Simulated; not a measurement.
# Ga2S (singlet): SPW92, PBE, BLYP, r2SCAN, PBE0, B3LYP, wB97M-V over vertical spin and charge gaps and displaced geometries, cc-pVDZ, part 2 of 3

Gaussian basis; cc-pVDZ, all electrons in the functionals. The steps go on from the part before.

**16. r2SCAN, displaced geometry v1**

in.yaml

```yaml
crystal:
  periodic: [false, false, false]
  atoms:
    - {symbol: Ga, position_ang: [-0.015433, -0.009008, 2.285640]}
    - {symbol: S, position_ang: [-0.016266, -0.025151, 0.010487]}
    - {symbol: Ga, position_ang: [0.031698, 0.034159, -2.296127]}
basis:
  gaussian: {orbitals: cc-pVDZ}
hamiltonian: {xc: {name: r2SCAN}}
```

Started as:

```console
dft run in.yaml --threads 1 --pin off --events-out ev --progress --plain --max-ram 2393MiB
```

Standard output (excerpt; [...] marks lines left out):

```text
Functional definition: r2SCAN
  name "r2SCAN"
  cite "Furness, Kaplan, Ning, Perdew & Sun, J. Phys. Chem. Lett. 11, 8208 (2020) doi:10.1021/acs.jpclett.0c02405"
  cite "Furness, Kaplan, Ning, Perdew & Sun, J. Phys. Chem. Lett. 11, 9248 (2020) doi:10.1021/acs.jpclett.0c03077"
  parent r2scan
[...]
840 factors; integrals over basis functions are off by at most 4.8e-4 eV
[...]
mean field -115590.10160520 eV, -4247.8578842063 hartree, gradient 3.4e-5 eV, S^2 0.000000; 0 other end points of the search recorded, 0 dependent functions left out
reference -115590.10161559 eV, -4247.8578845880 hartree; 39, 39 occupied and 33, 33 virtual orbitals, 840 factors
Total energy: -115590.10161559 eV, -4247.8578845880 hartree
```

It took 5.5 s on 1 thread of Arm Neoverse V1, shared host.

From charge 0, singlet: +0.002 eV.

**17. r2SCAN, displaced geometry v2**

in.yaml

```yaml
crystal:
  periodic: [false, false, false]
  atoms:
    - {symbol: Ga, position_ang: [0.084376, 0.005225, 2.258998]}
    - {symbol: S, position_ang: [-0.080498, 0.013599, 0.006591]}
    - {symbol: Ga, position_ang: [-0.003878, -0.018825, -2.265589]}
basis:
  gaussian: {orbitals: cc-pVDZ}
hamiltonian: {xc: {name: r2SCAN}}
output: {forces: true}
```

Launched as before.

Standard output (excerpt; [...] marks lines left out):

```text
Functional definition: r2SCAN
  name "r2SCAN"
  cite "Furness, Kaplan, Ning, Perdew & Sun, J. Phys. Chem. Lett. 11, 8208 (2020) doi:10.1021/acs.jpclett.0c02405"
  cite "Furness, Kaplan, Ning, Perdew & Sun, J. Phys. Chem. Lett. 11, 9248 (2020) doi:10.1021/acs.jpclett.0c03077"
  parent r2scan
[...]
840 factors; integrals over basis functions are off by at most 4.7e-4 eV
[...]
reference -115590.10587177 eV, -4247.8580409998 hartree; 39, 39 occupied and 33, 33 virtual orbitals, 840 factors
Total energy: -115590.10587177 eV, -4247.8580409998 hartree
Atom 0 at     0.084376     0.005225     2.258998 Å, force     0.028170    -0.003077     0.193386 eV/Å
Atom 1 at    -0.080498     0.013599     0.006591 Å, force    -0.043937     0.006207    -0.137795 eV/Å
Atom 2 at    -0.003878    -0.018825    -2.265589 Å, force     0.015767    -0.003130    -0.055592 eV/Å
Dipole moment:     0.035912    -0.006259    -0.025262 e Å
```

Run time: 6.5 s. Hardware: 1 thread of Arm Neoverse V1, shared host.

From charge 0, singlet: -0.002 eV.

**18. PBE0, charge 0, singlet**

in.yaml

```yaml
crystal:
  periodic: [false, false, false]
  atoms:
    - {symbol: Ga, position_ang: [0.000000, 0.000000, 2.264000]}
    - {symbol: S, position_ang: [0.000000, 0.000000, 0.000000]}
    - {symbol: Ga, position_ang: [0.000000, 0.000000, -2.264000]}
basis:
  gaussian: {orbitals: cc-pVDZ}
hamiltonian: {xc: {name: PBE0}}
output: {forces: true, orbitals: {seedname: orbitals}}
```

The command is unchanged.

Standard output (excerpt; [...] marks lines left out):

```text
Functional definition: PBE0
  name "PBE0"
  cite "Adamo & Barone, J. Chem. Phys. 110, 6158 (1999) doi:10.1063/1.478522"
  cite "Perdew, Burke & Ernzerhof, Phys. Rev. Lett. 77, 3865 (1996) doi:10.1103/PhysRevLett.77.3865"
  parent pbe
[...]
840 factors; integrals over basis functions are off by at most 4.6e-4 eV
[...]
reference -115574.16547546 eV, -4247.2722422402 hartree; 39, 39 occupied and 33, 33 virtual orbitals, 840 factors
Total energy: -115574.16547546 eV, -4247.2722422402 hartree
Atom 0 at     0.000000     0.000000     2.264000 Å, force     0.000000     0.000000     0.189587 eV/Å
Atom 1 at     0.000000     0.000000     0.000000 Å, force    -0.000000    -0.000000    -0.000000 eV/Å
Atom 2 at     0.000000     0.000000    -2.264000 Å, force     0.000000     0.000000    -0.189587 eV/Å
Dipole moment:    -0.000000     0.000000     0.000000 e Å
```

Wall time 4.6 s (1 thread of Arm Neoverse V1, shared host).

**19. PBE0, charge 0, triplet**

Edit in.yaml of step 18 so:

```diff
@@ -8,3 +8,4 @@
   gaussian: {orbitals: cc-pVDZ}
+magnetization: {spin_polarized: true, initial_magnetization: 2}
 hamiltonian: {xc: {name: PBE0}}
-output: {forces: true, orbitals: {seedname: orbitals}}
+output: {orbitals: {seedname: orbitals}}
```

The command is unchanged.

Standard output (excerpt; [...] marks lines left out):

```text
Functional definition: PBE0
  name "PBE0"
  cite "Adamo & Barone, J. Chem. Phys. 110, 6158 (1999) doi:10.1063/1.478522"
  cite "Perdew, Burke & Ernzerhof, Phys. Rev. Lett. 77, 3865 (1996) doi:10.1103/PhysRevLett.77.3865"
  parent pbe
[...]
840 factors; integrals over basis functions are off by at most 4.6e-4 eV
[...]
mean field -115571.38956114 eV, -4247.1702292705 hartree, gradient 2.6e-6 eV, S^2 2.021188; 4 other end points of the search recorded, 0 dependent functions left out
reference -115571.38958744 eV, -4247.1702302371 hartree; 40, 38 occupied and 32, 34 virtual orbitals, 840 factors
Total energy: -115571.38958744 eV, -4247.1702302371 hartree
```

It took 15 s on 1 thread of Arm Neoverse V1, shared host.

From the report: ⟨S²⟩ of the determinant 2.021 (pure triplet: 2.00).

From charge 0, singlet: +2.776 eV.

**20. PBE0, charge 1, doublet**

Edit in.yaml of step 19 so:

```diff
@@ -8,3 +8,4 @@
   gaussian: {orbitals: cc-pVDZ}
-magnetization: {spin_polarized: true, initial_magnetization: 2}
+total_charge: 1
+magnetization: {spin_polarized: true, initial_magnetization: 1}
 hamiltonian: {xc: {name: PBE0}}
```

Same command.

Standard output (excerpt; [...] marks lines left out):

```text
Functional definition: PBE0
  name "PBE0"
  cite "Adamo & Barone, J. Chem. Phys. 110, 6158 (1999) doi:10.1063/1.478522"
  cite "Perdew, Burke & Ernzerhof, Phys. Rev. Lett. 77, 3865 (1996) doi:10.1103/PhysRevLett.77.3865"
  parent pbe
[...]
840 factors; integrals over basis functions are off by at most 4.6e-4 eV
[...]
mean field -115566.18626007 eV, -4246.9790114832 hartree, gradient 1.3e-5 eV, S^2 0.763390; 1 other end points of the search recorded, 0 dependent functions left out
reference -115566.18628946 eV, -4246.9790125631 hartree; 39, 38 occupied and 33, 34 virtual orbitals, 840 factors
Total energy: -115566.18628946 eV, -4246.9790125631 hartree
```

Run time: 7.5 s. Hardware: 1 thread of Arm Neoverse V1, shared host.

From the report: ⟨S²⟩ of the determinant 0.763 (pure doublet: 0.75).

From charge 0, singlet: +7.979 eV.

The fields below are evaluated on a grid from the run's orbitals.

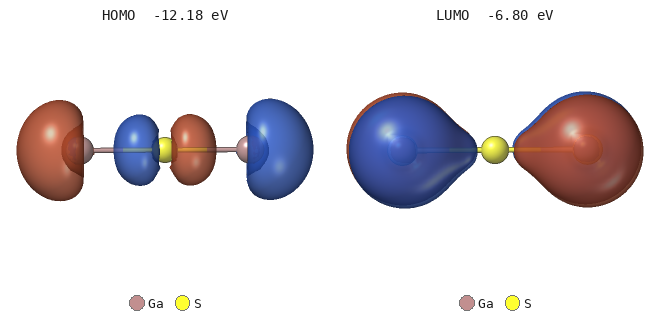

Frontier orbitals at PBE0/cc-pVDZ (alpha spin); each surface holds 70 % of the orbital's density, blue and red mark the sign.

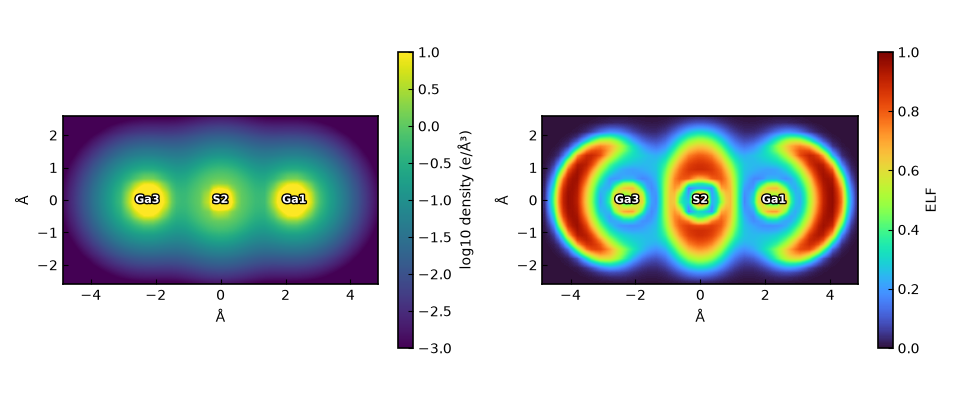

Density (left) and ELF (right) in a plane through or near 3 of the atoms.

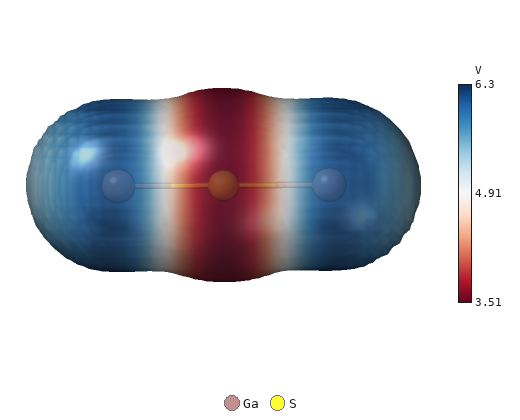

The potential that a unit positive charge feels on the 0.002 e/bohr³ surface, from 3.51 V near S2 to 6.30 V near Ga1.

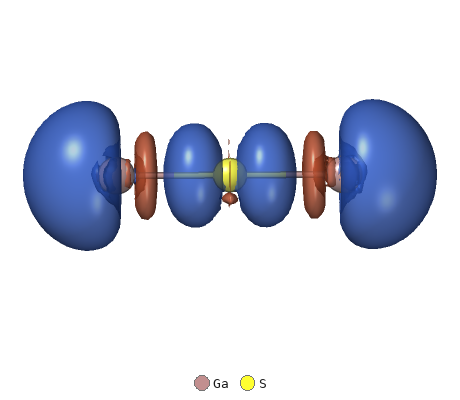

Spin density at ±0.01 e/Å³ (alpha excess blue, beta excess red).

**21. PBE0, displaced geometry v1**

in.yaml

```yaml
crystal:
  periodic: [false, false, false]
  atoms:
    - {symbol: Ga, position_ang: [-0.015433, -0.009008, 2.285640]}
    - {symbol: S, position_ang: [-0.016266, -0.025151, 0.010487]}
    - {symbol: Ga, position_ang: [0.031698, 0.034159, -2.296127]}
basis:
  gaussian: {orbitals: cc-pVDZ}
hamiltonian: {xc: {name: PBE0}}
output: {orbitals: {seedname: orbitals}}
```

The command is unchanged.

Standard output (excerpt; [...] marks lines left out):

```text
Functional definition: PBE0
  name "PBE0"
  cite "Adamo & Barone, J. Chem. Phys. 110, 6158 (1999) doi:10.1063/1.478522"
  cite "Perdew, Burke & Ernzerhof, Phys. Rev. Lett. 77, 3865 (1996) doi:10.1103/PhysRevLett.77.3865"
  parent pbe
[...]
840 factors; integrals over basis functions are off by at most 4.8e-4 eV
[...]
mean field -115574.16515040 eV, -4247.2722302944 hartree, gradient 2.3e-5 eV, S^2 0.000000; 0 other end points of the search recorded, 0 dependent functions left out
reference -115574.16517565 eV, -4247.2722312223 hartree; 39, 39 occupied and 33, 33 virtual orbitals, 840 factors
Total energy: -115574.16517565 eV, -4247.2722312223 hartree
```

Wall time 3.8 s (1 thread of Arm Neoverse V1, shared host).

From charge 0, singlet: 0.000 eV.

The fields below are evaluated on a grid from the run's orbitals.

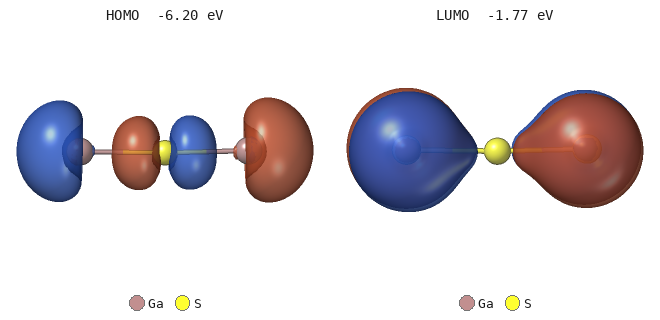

PBE0/cc-pVDZ orbitals near the gap, drawn at the value that encloses 70 % of each; the two colours are the two signs.

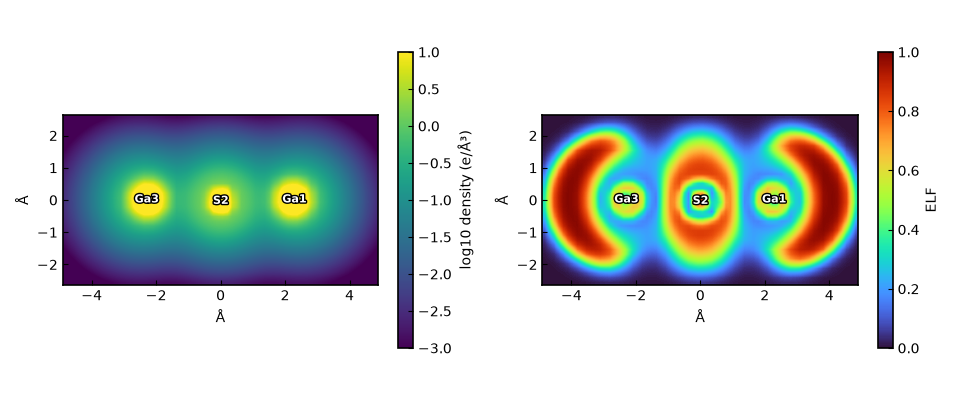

Density (left) and ELF (right) in a plane through or near 3 of the atoms.

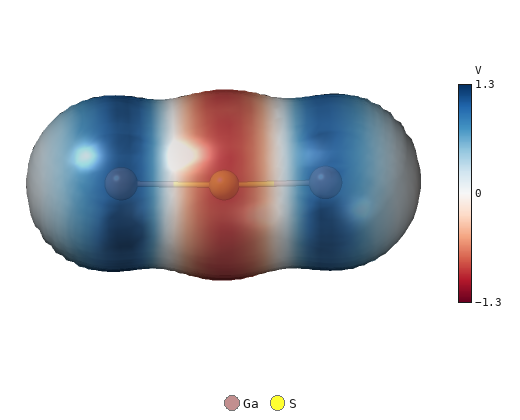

Electrostatic potential on the surface of density 0.002 e/bohr³; red is low, blue high. It runs from -0.93 V near S2 to 1.30 V near Ga3.

**22. PBE0, displaced geometry v2**

in.yaml

```yaml
crystal:
  periodic: [false, false, false]
  atoms:
    - {symbol: Ga, position_ang: [0.084376, 0.005225, 2.258998]}
    - {symbol: S, position_ang: [-0.080498, 0.013599, 0.006591]}
    - {symbol: Ga, position_ang: [-0.003878, -0.018825, -2.265589]}
basis:
  gaussian: {orbitals: cc-pVDZ}
hamiltonian: {xc: {name: PBE0}}
output: {forces: true, orbitals: {seedname: orbitals}}
```

The command is unchanged.

Standard output (excerpt; [...] marks lines left out):

```text
Functional definition: PBE0
  name "PBE0"
  cite "Adamo & Barone, J. Chem. Phys. 110, 6158 (1999) doi:10.1063/1.478522"
  cite "Perdew, Burke & Ernzerhof, Phys. Rev. Lett. 77, 3865 (1996) doi:10.1103/PhysRevLett.77.3865"
  parent pbe
[...]
840 factors; integrals over basis functions are off by at most 4.7e-4 eV
[...]
reference -115574.16756779 eV, -4247.2723191319 hartree; 39, 39 occupied and 33, 33 virtual orbitals, 840 factors
Total energy: -115574.16756779 eV, -4247.2723191319 hartree
Atom 0 at     0.084376     0.005225     2.258998 Å, force     0.032610    -0.003461     0.235568 eV/Å
Atom 1 at    -0.080498     0.013599     0.006591 Å, force    -0.051077     0.007392    -0.139667 eV/Å
Atom 2 at    -0.003878    -0.018825    -2.265589 Å, force     0.018467    -0.003931    -0.095901 eV/Å
Dipole moment:     0.039484    -0.006870    -0.026455 e Å
```

Run time: 4.9 s. Hardware: 1 thread of Arm Neoverse V1, shared host.

From charge 0, singlet: -0.002 eV.

**23. B3LYP, charge 0, singlet**

in.yaml

```yaml
crystal:
  periodic: [false, false, false]
  atoms:
    - {symbol: Ga, position_ang: [0.000000, 0.000000, 2.264000]}
    - {symbol: S, position_ang: [0.000000, 0.000000, 0.000000]}
    - {symbol: Ga, position_ang: [0.000000, 0.000000, -2.264000]}
basis:
  gaussian: {orbitals: cc-pVDZ}
hamiltonian: {xc: {name: B3LYP}}
```

Launched as before.

Standard output (excerpt; [...] marks lines left out):

```text
Functional definition: B3LYP
  name "B3LYP"
  cite "Stephens, Devlin, Chabalowski & Frisch, J. Phys. Chem. 98, 11623 (1994) doi:10.1021/j100096a001"
  cite "Becke, Phys. Rev. A 38, 3098 (1988) doi:10.1103/PhysRevA.38.3098"
  cite "Lee, Yang & Parr, Phys. Rev. B 37, 785 (1988) doi:10.1103/PhysRevB.37.785"
  cite "Vosko, Wilk & Nusair, Can. J. Phys. 58, 1200 (1980) doi:10.1139/p80-159"
[...]
840 factors; integrals over basis functions are off by at most 4.6e-4 eV
[...]
mean field -115595.05596292 eV, -4248.0399534943 hartree, gradient 1.8e-5 eV, S^2 0.000000; 0 other end points of the search recorded, 0 dependent functions left out
reference -115595.05617293 eV, -4248.0399612120 hartree; 39, 39 occupied and 33, 33 virtual orbitals, 840 factors
Total energy: -115595.05617293 eV, -4248.0399612120 hartree
```

It took 3.6 s on 1 thread of Arm Neoverse V1, shared host.

**24. B3LYP, charge 0, triplet**

Edit in.yaml of step 23 so:

```diff
@@ -8,2 +8,3 @@
   gaussian: {orbitals: cc-pVDZ}
+magnetization: {spin_polarized: true, initial_magnetization: 2}
 hamiltonian: {xc: {name: B3LYP}}
```

Launched as before.

Standard output (excerpt; [...] marks lines left out):

```text
Functional definition: B3LYP
  name "B3LYP"
  cite "Stephens, Devlin, Chabalowski & Frisch, J. Phys. Chem. 98, 11623 (1994) doi:10.1021/j100096a001"
  cite "Becke, Phys. Rev. A 38, 3098 (1988) doi:10.1103/PhysRevA.38.3098"
  cite "Lee, Yang & Parr, Phys. Rev. B 37, 785 (1988) doi:10.1103/PhysRevB.37.785"
  cite "Vosko, Wilk & Nusair, Can. J. Phys. 58, 1200 (1980) doi:10.1139/p80-159"
[...]
840 factors; integrals over basis functions are off by at most 4.6e-4 eV
[...]
mean field -115592.20762640 eV, -4247.9352790578 hartree, gradient 1.4e-5 eV, S^2 2.012163; 4 other end points of the search recorded, 0 dependent functions left out
reference -115592.20782805 eV, -4247.9352864684 hartree; 40, 38 occupied and 32, 34 virtual orbitals, 840 factors
Total energy: -115592.20782805 eV, -4247.9352864684 hartree
```

It took 13 s on 1 thread of Arm Neoverse V1, shared host.

From the report: ⟨S²⟩ of the determinant 2.012 (pure triplet: 2.00).

From charge 0, singlet: +2.848 eV.

**25. B3LYP, charge 1, doublet**

Edit in.yaml of step 24 so:

```diff
@@ -8,3 +8,4 @@
   gaussian: {orbitals: cc-pVDZ}
-magnetization: {spin_polarized: true, initial_magnetization: 2}
+total_charge: 1
+magnetization: {spin_polarized: true, initial_magnetization: 1}
 hamiltonian: {xc: {name: B3LYP}}
```

The command is unchanged.

Standard output (excerpt; [...] marks lines left out):

```text
Functional definition: B3LYP
  name "B3LYP"
  cite "Stephens, Devlin, Chabalowski & Frisch, J. Phys. Chem. 98, 11623 (1994) doi:10.1021/j100096a001"
  cite "Becke, Phys. Rev. A 38, 3098 (1988) doi:10.1103/PhysRevA.38.3098"
  cite "Lee, Yang & Parr, Phys. Rev. B 37, 785 (1988) doi:10.1103/PhysRevB.37.785"
  cite "Vosko, Wilk & Nusair, Can. J. Phys. 58, 1200 (1980) doi:10.1139/p80-159"
[...]
840 factors; integrals over basis functions are off by at most 4.6e-4 eV
[...]
mean field -115587.01962695 eV, -4247.7446235944 hartree, gradient 1.6e-5 eV, S^2 0.757968; 1 other end points of the search recorded, 0 dependent functions left out
reference -115587.01985045 eV, -4247.7446318082 hartree; 39, 38 occupied and 33, 34 virtual orbitals, 840 factors
Total energy: -115587.01985045 eV, -4247.7446318082 hartree
```

Run time: 7 s. Hardware: 1 thread of Arm Neoverse V1, shared host.

From the report: ⟨S²⟩ of the determinant 0.758 (pure doublet: 0.75).

From charge 0, singlet: +8.036 eV.

**26. B3LYP, displaced geometry v1**

in.yaml

```yaml
crystal:
  periodic: [false, false, false]
  atoms:
    - {symbol: Ga, position_ang: [-0.015433, -0.009008, 2.285640]}
    - {symbol: S, position_ang: [-0.016266, -0.025151, 0.010487]}
    - {symbol: Ga, position_ang: [0.031698, 0.034159, -2.296127]}
basis:
  gaussian: {orbitals: cc-pVDZ}
hamiltonian: {xc: {name: B3LYP}}
```

Launched as before.

Standard output (excerpt; [...] marks lines left out):

```text
Functional definition: B3LYP
  name "B3LYP"
  cite "Stephens, Devlin, Chabalowski & Frisch, J. Phys. Chem. 98, 11623 (1994) doi:10.1021/j100096a001"
  cite "Becke, Phys. Rev. A 38, 3098 (1988) doi:10.1103/PhysRevA.38.3098"
  cite "Lee, Yang & Parr, Phys. Rev. B 37, 785 (1988) doi:10.1103/PhysRevB.37.785"
  cite "Vosko, Wilk & Nusair, Can. J. Phys. 58, 1200 (1980) doi:10.1139/p80-159"
[...]
840 factors; integrals over basis functions are off by at most 4.8e-4 eV
[...]
mean field -115595.06819953 eV, -4248.0404031815 hartree, gradient 3.5e-5 eV, S^2 0.000000; 0 other end points of the search recorded, 0 dependent functions left out
reference -115595.06841045 eV, -4248.0404109326 hartree; 39, 39 occupied and 33, 33 virtual orbitals, 840 factors
Total energy: -115595.06841045 eV, -4248.0404109326 hartree
```

Wall time 3.9 s (1 thread of Arm Neoverse V1, shared host).

From charge 0, singlet: -0.012 eV.

(Part 2 of 3 ends here.)
